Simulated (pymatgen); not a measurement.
# X-ray and neutron powder patterns of MnBe₂

MnBe₂, hexagonal, space group P6₃/mmc (No. 194); a = 4.181 Å and c = 6.797 Å (computed by DFT). Both patterns were computed from this one structure by kinematic theory, for X-rays of 1.2398 Å and neutrons of 1.494 Å (nuclear scattering alone). The axis d doesn’t depend on the wavelength, so lines of the same planes stand at the same place.

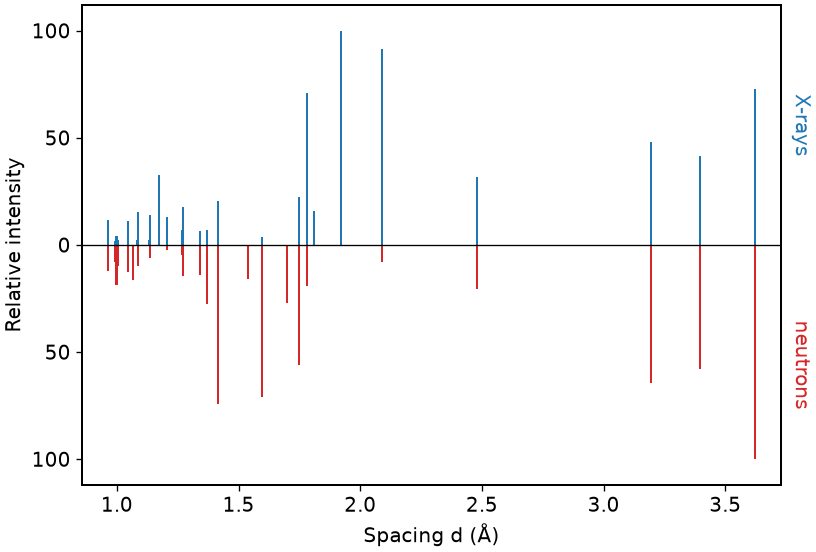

In the range that both cover, (103) (d = 1.921 Å) is the strongest line with X-rays and (100) (d = 3.621 Å) with neutrons. (202) goes from 4 % with X-rays to 71 % with neutrons. (110) goes from 91 % with X-rays to 8 % with neutrons. X-rays scatter from electrons, so Mn with 25 of them outweighs Be with 4, and the atoms' scattering falls off towards small d. Neutrons scatter from nuclei, without such a fall-off, and with scattering lengths that have nothing to do with the number of electrons: −3.7 fm for Mn and 7.8 fm for Be. The negative sign of Mn means a phase opposite to that of the other nuclei. The X-ray pattern was computed with the atoms at rest, the neutron pattern with B factors of 1.6 to 1.9 Å². Both patterns are scaled to their strongest line in the range shown; lines under about 2 % are missing. Whether MnBe₂ takes this structure at room conditions isn't tested here.

Measured cost of the runs behind these results (pymatgen, MnBe2), all on 1 thread of Arm Neoverse V1, shared host:

| run | wall time |
| --- | --- |
| X-ray powder pattern | 1.4 s |
| neutron powder pattern | 1.4 s |
